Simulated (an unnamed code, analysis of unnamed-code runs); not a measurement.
## SiC (F-43m): V_C, q = +1

One charge state (+1) of a vacancy in SiC (F-43m), run in a cell of 54 host atoms with 1 C taken out.

Calculated with the unnamed code; plane-wave PAW DFT, PBE; relaxation and single points of a defect supercell at fixed charge in a uniform background.

### 1. Starting point

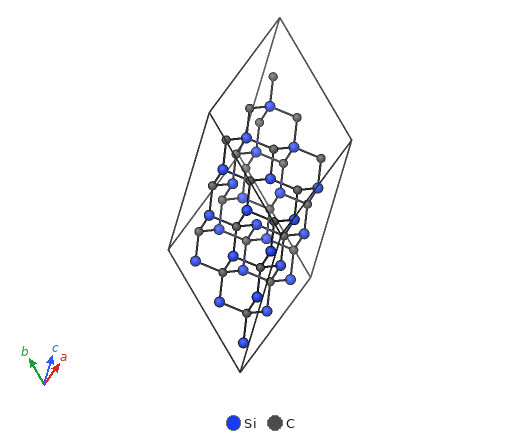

Start, viewed from a free direction; silicon blue, carbon dark grey.

The cell holds 53 atoms: 27 Si and 26 C. Cell: a = 9.290 Å, b = 9.290 Å, c = 9.290 Å, α = 60.0°, β = 60.0°, γ = 60.0°. It derives from SiC (space group F-43m). Nearest the centre at fractional (0.417, 0.417, 0.417): Si32 at 1.90 Å, Si28 at 1.90 Å, Si27 at 1.90 Å, Si44 at 1.90 Å, C24 at 3.10 Å, C16 at 3.10 Å, C10 at 3.10 Å, C12 at 3.10 Å. The cell carries charge +1.

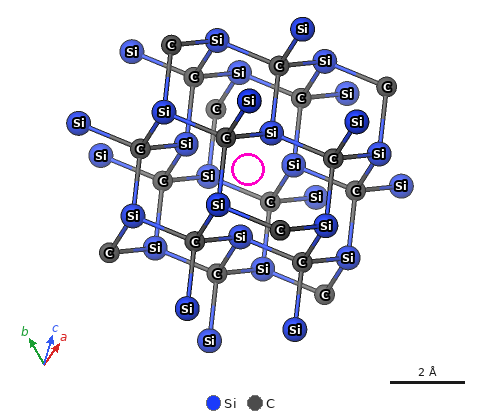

The atoms within 5 Å of the centre. A ring marks the centre wherever it is empty.

Screening for the image-charge correction: ε∞ = 7.06, ε0 = 10.43, computed on the host (DFPT, PBEsol, on the r2SCAN cell), and a cell off the functional's own equilibrium shifts the ionic part.

The cell's shortest repeat is 9.3 Å.

The total moment is held at 1 μB.

### 2. Relaxation, PBE

Random displacements of about 0.05 Å break the site symmetry at the start, so that the relaxation can reach a distorted minimum if there is one. Forces are taken at the zone centre alone. The cell holds 1 electron fewer than the neutral one, with a uniform background that keeps it neutral on the whole. The electron count is odd, so at least one spin is unpaired; this run locks the moment at 1 μB.

File qp1_M1.relax_smeared/input.yaml:

```yaml
crystal:
  lattice:
    - [0.0, 6.56908479, 6.56908479]
    - [6.56908479, 0.0, 6.56908479]
    - [6.56908479, 6.56908479, 0.0]
  atoms:
    - { symbol: Si, position: [0.0, 0.0, 0.0] }
    - { symbol: C, position: [0.08333333, 0.08333333, 0.08333333] }
    - { symbol: Si, position: [0.0, 0.0, 0.33333333] }
    - { symbol: C, position: [0.08333333, 0.08333333, 0.41666667] }
    - { symbol: Si, position: [0.0, 0.0, 0.66666667] }
    - { symbol: C, position: [0.08333333, 0.08333333, 0.75] }
    - { symbol: Si, position: [0.0, 0.33333333, 0.0] }
    - { symbol: C, position: [0.08333333, 0.41666667, 0.08333333] }
    - { symbol: Si, position: [0.0, 0.33333333, 0.33333333] }
    - { symbol: C, position: [0.08333333, 0.41666667, 0.41666667] }
    - { symbol: Si, position: [0.0, 0.33333333, 0.66666667] }
    - { symbol: C, position: [0.08333333, 0.41666667, 0.75] }
    - { symbol: Si, position: [0.0, 0.66666667, 0.0] }
    - { symbol: C, position: [0.08333333, 0.75, 0.08333333] }
    - { symbol: Si, position: [0.0, 0.66666667, 0.33333333] }
    - { symbol: C, position: [0.08333333, 0.75, 0.41666667] }
    - { symbol: Si, position: [0.0, 0.66666667, 0.66666667] }
    - { symbol: C, position: [0.08333333, 0.75, 0.75] }
    - { symbol: Si, position: [0.33333333, 0.0, 0.0] }
    - { symbol: C, position: [0.41666667, 0.08333333, 0.08333333] }
    - { symbol: Si, position: [0.33333333, 0.0, 0.33333333] }
    - { symbol: C, position: [0.41666667, 0.08333333, 0.41666667] }
    - { symbol: Si, position: [0.33333333, 0.0, 0.66666667] }
    - { symbol: C, position: [0.41666667, 0.08333333, 0.75] }
    - { symbol: Si, position: [0.33333333, 0.33333333, 0.0] }
    - { symbol: C, position: [0.41666667, 0.41666667, 0.08333333] }
    - { symbol: Si, position: [0.33333333, 0.33333333, 0.33333333] }
    - { symbol: Si, position: [0.33333333, 0.33333333, 0.66666667] }
    - { symbol: C, position: [0.41666667, 0.41666667, 0.75] }
    - { symbol: Si, position: [0.33333333, 0.66666667, 0.0] }
    - { symbol: C, position: [0.41666667, 0.75, 0.08333333] }
    - { symbol: Si, position: [0.33333333, 0.66666667, 0.33333333] }
    - { symbol: C, position: [0.41666667, 0.75, 0.41666667] }
    - { symbol: Si, position: [0.33333333, 0.66666667, 0.66666667] }
    - { symbol: C, position: [0.41666667, 0.75, 0.75] }
    - { symbol: Si, position: [0.66666667, 0.0, 0.0] }
    - { symbol: C, position: [0.75, 0.08333333, 0.08333333] }
    - { symbol: Si, position: [0.66666667, 0.0, 0.33333333] }
    - { symbol: C, position: [0.75, 0.08333333, 0.41666667] }
    - { symbol: Si, position: [0.66666667, 0.0, 0.66666667] }
    - { symbol: C, position: [0.75, 0.08333333, 0.75] }
    - { symbol: Si, position: [0.66666667, 0.33333333, 0.0] }
    - { symbol: C, position: [0.75, 0.41666667, 0.08333333] }
    - { symbol: Si, position: [0.66666667, 0.33333333, 0.33333333] }
    - { symbol: C, position: [0.75, 0.41666667, 0.41666667] }
    - { symbol: Si, position: [0.66666667, 0.33333333, 0.66666667] }
    - { symbol: C, position: [0.75, 0.41666667, 0.75] }
    - { symbol: Si, position: [0.66666667, 0.66666667, 0.0] }
    - { symbol: C, position: [0.75, 0.75, 0.08333333] }
    - { symbol: Si, position: [0.66666667, 0.66666667, 0.33333333] }
    - { symbol: C, position: [0.75, 0.75, 0.41666667] }
    - { symbol: Si, position: [0.66666667, 0.66666667, 0.66666667] }
    - { symbol: C, position: [0.75, 0.75, 0.75] }
  host:
    repeats: [3, 3, 3]
    atoms:
      - { symbol: Si, position: [0.0, 0.0, 0.0] }
      - { symbol: C, position: [0.25, 0.25, 0.25] }
total_charge: 1
basis:
  ecutwfc: 420
  xc_grid: 2
hamiltonian:
  xc: pbe
  pseudopotentials: { kind: paw, paw: { folder: soft_1 } }
kpoints:
  mp_grid: { grid: [1, 1, 1] }
magnetization:
  spin_polarized: true
  initial_magnetization: 1
  spin_locking: { lock_magnetization: hard }
scf:
  occupations: { method: fermi_dirac, width: 0.01 }
  max_iter: 100
output:
  forces: true
  charged_corrections:
    epsilon: 7.06
    static_epsilon: 10.43
    defect_position: [0.416667, 0.416667, 0.416667]
relax:
  f_tol: 0.01
  max_steps: 80
  random_displacement: { amplitude: 0.05, seed: 212 }
checkpoint:
  write: "../qp1_M1.relax_smeared.run"
  compress: false
  write_wavefunctions: true
  write_every: 100000
```

The run is started by

```console
$ dft run input.yaml --threads 4 --pin off --max-ram 7536MiB --backend cpu --events-out ev --progress --plain --runs-dir out
```

Numbers of over 12 decimals in the logs are rounded to 6 here.

What it wrote:

```text
[... repeated set-up lines and file paths are left out, and long positions are rounded to six places ...]
Engine: dft, aarch64-unknown-linux-gnu
Pseudopotentials: kind: paw
Pseudopotential: Si, paw, valence charge 4, recommended cutoff 420 eV (normal), soft_1/Si.paw
Pseudopotential: C, paw, valence charge 4, recommended cutoff 420 eV (normal), soft_1/C.paw
Functional definition: PBE
  parameter kappa = 0.804
  parameter beta = 0.066725
  exchange = pbe_x(kappa = kappa, mu = beta*pi^2/3)
  correlation = pbe_c(beta = beta)
Crystal: 53 atoms, lattice volume = 566.950 Å³
Basis set: ecut = 420 eV, 11017 PW (Γ), exchange–correlation on 128×128×128 points (8 copies of the dense FFT grid, shifted against one another)
Bands: 159, of which v1, the nominal top of the filled ones, is band 106 counted from 1 (105 counted from 0)
Symmetry: 1 space group operations
k-points: 1
Non-local potential: Si, projectors of the file, l = 0: 2, l = 1: 2, l = 2: 1
Non-local potential: C, projectors of the file, l = 0: 2, l = 1: 2, l = 2: 1
PAW form: soft (Blöchl's): semilocal exchange-correlation on the pseudo side does not see the compensation charge
PAW one-centre angular grid: Si, 110 points (default); XC on 64 Gauss nodes
PAW one-centre angular grid: C, 110 points (default); XC on 64 Gauss nodes
Initial density: superposition of atomic densities (chi_scale 0.1, normalization cell)
Starting moments: Σ|m| = 1 μB on 53 of 53 sites
Initial wavefunctions: pseudopotential atomic-orbital guess
Functional: x = pbe(κ = 0.804, μ = 0.219515), c = pbe(β = 0.066725)
SCF iter   1: F=—  HF=-23750.542032 eV  |F-HF|=—  |Δ(HF+E_count)|=         —  Δρ=7.81e-2 (↑7.72e-2 ↓7.81e-2)  dr2=1.79e2  dr2_m=1.54e-2  M=1.000 μB ∫|m|=1.001 μB  β_m=0.30  ethr=3.10e-3  ⟨swp⟩=6.0  Hψ=1454  notcnv=0  defer=44
preconditioner: auto → Kerker (q_TF=auto, 2.314 Å⁻¹)  [metal: Δε(μ)=0.010 eV  Ē_g=12.383 eV  σ=0.010 eV  W_gap=0.25  n_scr=112 (ndim 8)  ℏωp=22.7 eV  f_vac=0.000  D(μ)=46.82/eV (n_scr^D=536)]
spin=Collinear: Kerker preconditioning applied to the charge; magnetization (m = ρ↑ − ρ↓) channel mixes plain (no charge-response kernel on spin).
SCF iter   2: F=—  HF=-23715.888702 eV  |F-HF|=—  |Δ(HF+E_count)|=    3.47e1  Δρ=4.85e-2 (↑4.77e-2 ↓4.85e-2)  dr2=7.06e1  dr2_m=8.35e-3  M=1.000 μB ∫|m|=1.003 μB  β_m=0.53  ethr=3.10e-3  ⟨swp⟩=3.0  Hψ=608  notcnv=0  defer=90
SCF iter   3: F=—  HF=-23695.389105 eV  |F-HF|=—  |Δ(HF+E_count)|=    2.05e1  Δρ=1.21e-2 (↑1.21e-2 ↓1.19e-2)  dr2=2.70e0  dr2_m=1.43e-2  M=1.000 μB ∫|m|=1.098 μB  β_m=0.77  ethr=3.10e-3  ⟨swp⟩=4.0  Hψ=560  notcnv=0  defer=87
SCF iter   4: F=—  HF=-23695.241372 eV  |F-HF|=—  |Δ(HF+E_count)|=   1.48e-1  Δρ=2.46e-3 (↑2.46e-3 ↓2.40e-3)  dr2=1.52e-1  dr2_m=7.19e-4  M=1.000 μB ∫|m|=1.107 μB  β_m=0.87  ethr=1.28e-3  ⟨swp⟩=2.0  Hψ=459  notcnv=0  defer=90
SCF iter   5: F=—  HF=-23695.265621 eV  |F-HF|=—  |Δ(HF+E_count)|=   2.42e-2  Δρ=6.47e-4 (↑6.47e-4 ↓6.31e-4)  dr2=9.70e-3  dr2_m=1.03e-4  M=1.000 μB ∫|m|=1.101 μB  β_m=0.93  ethr=7.19e-5  ⟨swp⟩=3.0  Hψ=420  notcnv=0  defer=90
SCF iter   6: F=—  HF=-23695.269979 eV  |F-HF|=—  |Δ(HF+E_count)|=   4.36e-3  Δρ=7.78e-4 (↑7.78e-4 ↓2.75e-4)  dr2=8.98e-3  dr2_m=5.89e-4  M=1.000 μB ∫|m|=1.084 μB  β_m=0.80  ethr=4.60e-6  ⟨swp⟩=2.5  Hψ=465  notcnv=0  defer=90
SCF iter   7: F=—  HF=-23695.269323 eV  |F-HF|=—  |Δ(HF+E_count)|=   6.56e-4  Δρ=1.47e-4 (↑1.47e-4 ↓8.76e-5)  dr2=4.42e-4  dr2_m=1.91e-5  M=1.000 μB ∫|m|=1.089 μB  β_m=0.80  ethr=4.26e-6  ⟨swp⟩=2.5  Hψ=361  notcnv=0  defer=90
SCF iter   8: F=—  HF=-23695.269825 eV  |F-HF|=—  |Δ(HF+E_count)|=   5.02e-4  Δρ=2.37e-4 (↑2.37e-4 ↓3.41e-5)  dr2=6.70e-4  dr2_m=7.23e-5  M=1.000 μB ∫|m|=1.087 μB  β_m=0.80  ethr=2.09e-7  ⟨swp⟩=2.0  Hψ=477  notcnv=0  defer=90
SCF iter   9: F=—  HF=-23695.269848 eV  |F-HF|=—  |Δ(HF+E_count)|=   2.31e-5  Δρ=1.60e-4 (↑1.60e-4 ↓1.88e-5)  dr2=2.80e-4  dr2_m=3.56e-5  M=1.000 μB ∫|m|=1.086 μB  β_m=0.90  ethr=2.09e-7  ⟨swp⟩=2.0  Hψ=345  notcnv=0  defer=90
SCF iter  10: F=—  HF=-23695.269915 eV  |F-HF|=—  |Δ(HF+E_count)|=   6.70e-5  Δρ=1.48e-4 (↑1.48e-4 ↓2.32e-5)  dr2=2.74e-4  dr2_m=2.71e-5  M=1.000 μB ∫|m|=1.087 μB  β_m=0.91  ethr=1.33e-7  ⟨swp⟩=2.5  Hψ=431  notcnv=0  defer=90
SCF iter  11: F=—  HF=-23695.269947 eV  |F-HF|=—  |Δ(HF+E_count)|=   3.19e-5  Δρ=7.49e-5 (↑7.49e-5 ↓1.59e-5)  dr2=6.44e-5  dr2_m=7.50e-6  M=1.000 μB ∫|m|=1.088 μB  β_m=0.95  ethr=1.30e-7  ⟨swp⟩=2.5  Hψ=445  notcnv=0  defer=90
SCF iter  12: F=—  HF=-23695.269972 eV  |F-HF|=—  |Δ(HF+E_count)|=   2.44e-5  Δρ=3.98e-5 (↑3.98e-5 ↓1.09e-5)  dr2=2.05e-5  dr2_m=2.03e-6  M=1.000 μB ∫|m|=1.090 μB  β_m=0.98  ethr=3.05e-8  ⟨swp⟩=3.0  Hψ=511  notcnv=0  defer=90
SCF iter  13: F=—  HF=-23695.269975 eV  |F-HF|=—  |Δ(HF+E_count)|=   3.24e-6  Δρ=1.72e-5 (↑1.72e-5 ↓4.76e-6)  dr2=3.58e-6  dr2_m=4.17e-7  M=1.000 μB ∫|m|=1.091 μB  β_m=0.99  ethr=9.71e-9  ⟨swp⟩=3.0  Hψ=519  notcnv=0  defer=90
SCF iter  14: F=—  HF=-23695.269975 eV  |F-HF|=—  |Δ(HF+E_count)|=   1.22e-7  Δρ=7.72e-6 (↑7.72e-6 ↓2.02e-6)  dr2=7.95e-7  dr2_m=7.09e-8  M=1.000 μB ∫|m|=1.091 μB  β_m=0.95  ethr=1.18e-9  ⟨swp⟩=5.0  Hψ=966  notcnv=0
SCF iter  15: F=—  HF=-23695.269975 eV  |F-HF|=—  |Δ(HF+E_count)|=   1.09e-7  Δρ=2.79e-6 (↑2.79e-6 ↓9.22e-7)  dr2=1.00e-7  dr2_m=9.77e-9  M=1.000 μB ∫|m|=1.091 μB  β_m=0.98  ethr=3.77e-10  ⟨swp⟩=4.0  Hψ=920  notcnv=0
SCF iter  16: F=-23695.269975 eV  HF=-23695.269975 eV  |F-HF|=3.09e-9  |Δ(HF+E_count)|=   1.25e-8  Δρ=6.49e-7 (↑6.49e-7 ↓3.24e-7)  dr2=6.51e-9  dr2_m=4.45e-10  M=1.000 μB ∫|m|=1.091 μB  ethr=4.75e-11  ⟨swp⟩=3.0  Hψ=697  notcnv=0
SCF 1 converged in 16 iterations: F = -23695.269975 eV  dr2 = 6.51e-9
  greatest PAW one-centre occupation: 0.642 electrons in one spin orbital (limit 2), on the C atom at site 21 (counted from 0), in its partial waves of l = 0
relax step   1: F+E_penalty+E_count = -23695.26997512 eV  Δ(F+E_penalty+E_count) = +0.000e0 eV  max|allowed force component| = 1.898e0 eV/Å  Δτ_max = 0.0000 Å  (16 SCF iters, dr2 threshold 2.50e-6 eV, accepted)
[... the SCF cycles and remarks between the steps are left out from here to the last step ...]
relax step   2: F+E_penalty+E_count = -23696.61258969 eV  Δ(F+E_penalty+E_count) = -1.343e0 eV  max|allowed force component| = 1.126e0 eV/Å  Δτ_max = 0.1537 Å  (8 SCF iters, dr2 threshold 1.00e-4 eV, accepted)
relax step   3: F+E_penalty+E_count = -23697.09626394 eV  Δ(F+E_penalty+E_count) = -4.837e-1 eV  max|allowed force component| = 2.030e-1 eV/Å  Δτ_max = 0.0569 Å  (7 SCF iters, dr2 threshold 7.92e-5 eV, accepted)
relax step   4: F+E_penalty+E_count = -23696.93759875 eV  Δ(F+E_penalty+E_count) = +1.587e-1 eV  max|allowed force component| = 8.483e-1 eV/Å  Δτ_max = 0.1119 Å  (8 SCF iters, dr2 threshold 2.58e-6 eV, rejected (line search))
relax step   5: F+E_penalty+E_count = -23697.11182523 eV  Δ(F+E_penalty+E_count) = -1.556e-2 eV  max|allowed force component| = 6.517e-2 eV/Å  Δτ_max = 0.0224 Å  (9 SCF iters, accepted)
relax step   6: F+E_penalty+E_count = -23697.11349453 eV  Δ(F+E_penalty+E_count) = -1.669e-3 eV  max|allowed force component| = 3.556e-2 eV/Å  Δτ_max = 0.0075 Å  (7 SCF iters, dr2 threshold 2.65e-7 eV, accepted)
relax step   7: F+E_penalty+E_count = -23697.11354063 eV  Δ(F+E_penalty+E_count) = -4.610e-5 eV  max|allowed force component| = 5.391e-2 eV/Å  Δτ_max = 0.0204 Å  (8 SCF iters, dr2 threshold 1.30e-7 eV, accepted)
relax step   8: F+E_penalty+E_count = -23697.11431816 eV  Δ(F+E_penalty+E_count) = -7.775e-4 eV  max|allowed force component| = 1.233e-2 eV/Å  Δτ_max = 0.0088 Å  (6 SCF iters, dr2 threshold 8.65e-7 eV, accepted)
SCF iter   1: F=—  HF=-23697.113998 eV  |F-HF|=—  |Δ(HF+E_count)|=         —  Δρ=6.13e-5 (↑6.13e-5 ↓4.35e-5)  dr2=6.57e-5  dr2_m=2.90e-6  M=1.000 μB ∫|m|=1.126 μB  β_m=0.30  ethr=2.61e-7  ⟨swp⟩=4.5  Hψ=743  notcnv=0  defer=90
SCF iter   2: F=—  HF=-23697.114373 eV  |F-HF|=—  |Δ(HF+E_count)|=   3.75e-4  Δρ=4.41e-5 (↑4.41e-5 ↓3.05e-5)  dr2=3.07e-5  dr2_m=1.64e-6  M=1.000 μB ∫|m|=1.126 μB  β_m=0.63  ethr=3.11e-8  ⟨swp⟩=1.5  Hψ=367  notcnv=0  defer=90
SCF iter   3: F=—  HF=-23697.114370 eV  |F-HF|=—  |Δ(HF+E_count)|=   2.97e-6  Δρ=8.34e-6 (↑8.34e-6 ↓5.13e-6)  dr2=7.51e-7  dr2_m=8.18e-8  M=1.000 μB ∫|m|=1.126 μB  β_m=0.71  ethr=1.45e-8  ⟨swp⟩=2.0  Hψ=409  notcnv=0  defer=90
iter 4 did not close the SCF: its close was put off for a magnetic moment that had not settled (scf_convergence_deferred on its scf_iter line)
SCF iter   4: F=-23697.114370 eV  HF=-23697.114370 eV  |F-HF|=1.18e-8  |Δ(HF+E_count)|=   2.04e-7  Δρ=2.73e-6 (↑2.73e-6 ↓1.70e-6)  dr2=8.10e-8  dr2_m=8.84e-9  M=1.000 μB ∫|m|=1.126 μB  β_m=0.85  ethr=4.74e-11  ⟨swp⟩=5.0  Hψ=1083  notcnv=0
SCF iter   5: F=-23697.114370 eV  HF=-23697.114370 eV  |F-HF|=1.47e-9  |Δ(HF+E_count)|=   3.29e-8  Δρ=5.00e-7 (↑5.00e-7 ↓4.83e-7)  dr2=5.34e-9  dr2_m=2.02e-10  M=1.000 μB ∫|m|=1.126 μB  ethr=3.84e-11  ⟨swp⟩=2.5  Hψ=949  notcnv=0
SCF 9 converged in 5 iterations: F = -23697.114370 eV  dr2 = 5.34e-9
relax step   9: F+E_penalty+E_count = -23697.11437007 eV  Δ(F+E_penalty+E_count) = -5.192e-5 eV  max|allowed force component| = 7.885e-3 eV/Å  Δτ_max = 0.0024 Å  (5 SCF iters, accepted)
NSCF: frozen V_eff on 1 k-points
the band table was solved once a step of the walk had ended and its energy, with any forces and stress, was formed, with the checks that follow a solve (1679 applications of the Hamiltonian). They found nothing against the state; [...]
SCF converged after 5 iterations
Magnetization: 1.0000 μB (106.0000 up, 105.0000 down)
Absolute magnetization: 1.1285 μB (∫|ρ↑−ρ↓|, with the PAW one-centre terms)
Spin contamination: 0.0037 ħ² per cell (⟨S²⟩ above its minimum at these occupations)
Per-site moments (μB) at R_I (Å): [(0.000316545, 0.781678), (-0.000869934, 0.777886), (0.00247781, 0.779462), [... 50 left out ...]
Free energy (F): -23697.114370 eV
Harris-Foulkes:  -23697.114370 eV  (|F-HF|=1.47e-9)
Internal energy: -23697.114370 eV  (E = F + TS)
E sigma→0 (E₀):  -23697.114370 eV
Fermi energy:    11.548901 (↑ 11.549311, ↓ 10.466327) eV
--- Per-component energies (eV) ---
  E_band       = 729.730254
  E_kinetic    = 3510.307630
  E_local      = -2731.138274  (includes V_loc(G=0)·N_el)
  E_nonlocal   = 1176.864777
  E_hartree    = 935.503842
  E_xc         = -2784.429716
  E_vxc        = -2849.112975  (∫ρ·V_xc dr)
  E_paw        = -16416.056227  (= ΣΔE_a)
  E_vpaw       = -248.200288  (= ΣTr[D̂ρ^β])
  E_aug_tail   = 0.001381  (compensation charges beyond the density's cutoff)
  E_ewald      = -7388.167784
  E_smearing   = -0.000000  (= −TS)
  E_closure    = 0.000000  (closes the sum)
  E_deformation_potential = 17.581604  (in the stress; not in F)
  Σ components = -23697.114370   (vs F -23697.114370, Δ=0.00e0)
--- Forces (eV/Å), atoms counted from 1 ---
  atom   1  Si    -0.00176212    -0.00009954     0.00018712
  atom   2  C     -0.00015099     0.00018248    -0.00003841
  [... 7 atoms left out ...]
  atom  10  C     -0.00137127     0.00195162     0.00274772
  [... 1 atom left out ...]
  atom  12  C      0.00177476    -0.00081655    -0.00081563
  [... 3 atoms left out ...]
  atom  16  C      0.00095357    -0.00072340    -0.00101165
  [... 7 atoms left out ...]
  atom  24  C     -0.00019079    -0.00061844     0.00121514
  [... 2 atoms left out ...]
  atom  27  Si     0.00415862    -0.00267251    -0.00788520
  atom  28  Si    -0.00279868    -0.00267242    -0.00118106
  atom  29  C      0.00254889    -0.00006875     0.00106131
  [... 1 atom left out ...]
  atom  31  C      0.00031091     0.00120174    -0.00161254
  atom  32  Si    -0.00355470     0.00230114     0.00046261
  [... 11 atoms left out ...]
  atom  44  Si     0.00507614     0.00303655     0.00667727
  [... 9 atoms left out ...]
  max |Σ_I F_I| component: 1.38e-5 eV/Å
--- Charged-cell corrections in eV (Makov–Payne, q = +1.000 e, ε = 10.430) ---
  F (periodic)     = -23697.114370  (uncorrected; the corrections below are reported, never added to it)
  E_corr1          = +0.240896  (monopole, q²α_M/2εL)
  F Makov-Payne    = -23696.873474  (F + E_corr1; no measured alignment; for a localised charge, not one spread in a band: unchecked)
  no potential alignment in this run, which stands beside a crystal: run the host's input off dft write-host-input, and read the two finished runs by dft place-levels (neither reads a slab, a wire or a sheet, whose cell leaves a vacuum)
--- Band table (eV) ---
  k-point 0 ↑: bands = ["-6.0150", "-4.1097", "-4.1082", "-4.0413", [... 151 left out ...] "16.8715", "16.8748", "16.8922", "17.0074"]
  k-point 0 ↓: bands = ["-5.9983", "-4.0812", "-4.0797", "-4.0158", [... 151 left out ...] "16.9219", "16.9272", "16.9470", "17.0544"]
--- Relaxed structure (9 steps of the walk, 8 accepted, 0 SCFs on fresh bases) ---
  F+E_penalty+E_count = -23697.11437007 eV   max|allowed force component| = 7.885e-3 eV/Å
  atoms:
    - { symbol: Si, position: [-0.000501, 0.000382, -0.000211] }
    - { symbol: C, position: [0.082279, 0.084174, 0.083583] }
    [... 7 atoms left out ...]
    - { symbol: C, position: [0.088157, 0.416482, 0.415887] }
    [... 1 atom left out ...]
    - { symbol: C, position: [0.078667, 0.419250, 0.751021] }
    [... 3 atoms left out ...]
    - { symbol: C, position: [0.078652, 0.751621, 0.418661] }
    [... 7 atoms left out ...]
    - { symbol: C, position: [0.415355, 0.089019, 0.746470] }
    [... 2 atoms left out ...]
    - { symbol: Si, position: [0.339507, 0.326098, 0.325464] }
    - { symbol: Si, position: [0.324947, 0.339896, 0.676444] }
    - { symbol: C, position: [0.417286, 0.419238, 0.751021] }
    [... 1 atom left out ...]
    - { symbol: C, position: [0.415351, 0.747063, 0.088422] }
    - { symbol: Si, position: [0.324917, 0.677044, 0.339302] }
    [... 11 atoms left out ...]
    - { symbol: Si, position: [0.675114, 0.326068, 0.325513] }
    [... 9 atoms left out ...]
```

Run time: 41 s. Hardware: 4 threads of Arm Neoverse V2, shared host; peak memory 0.86 GiB.

(Part 1 of 2 ends here.)

[Logs are printed without paths, hosts, clocks, repeated set-up lines and the standing remarks that a program may print on its own settings, such as how far it seeks lower states.]

[Hosts, paths, dates, database ids (printed as entryN), source tags and the programs' standing remarks are cut or masked in the printed files.]

[A defect's name tells the site on which it was built; relaxed atoms can leave that site.]

[For some hosts the program warned that the k-mesh of the response run may be too coarse for force constants and the static dielectric constant; such warnings are not shown here.]
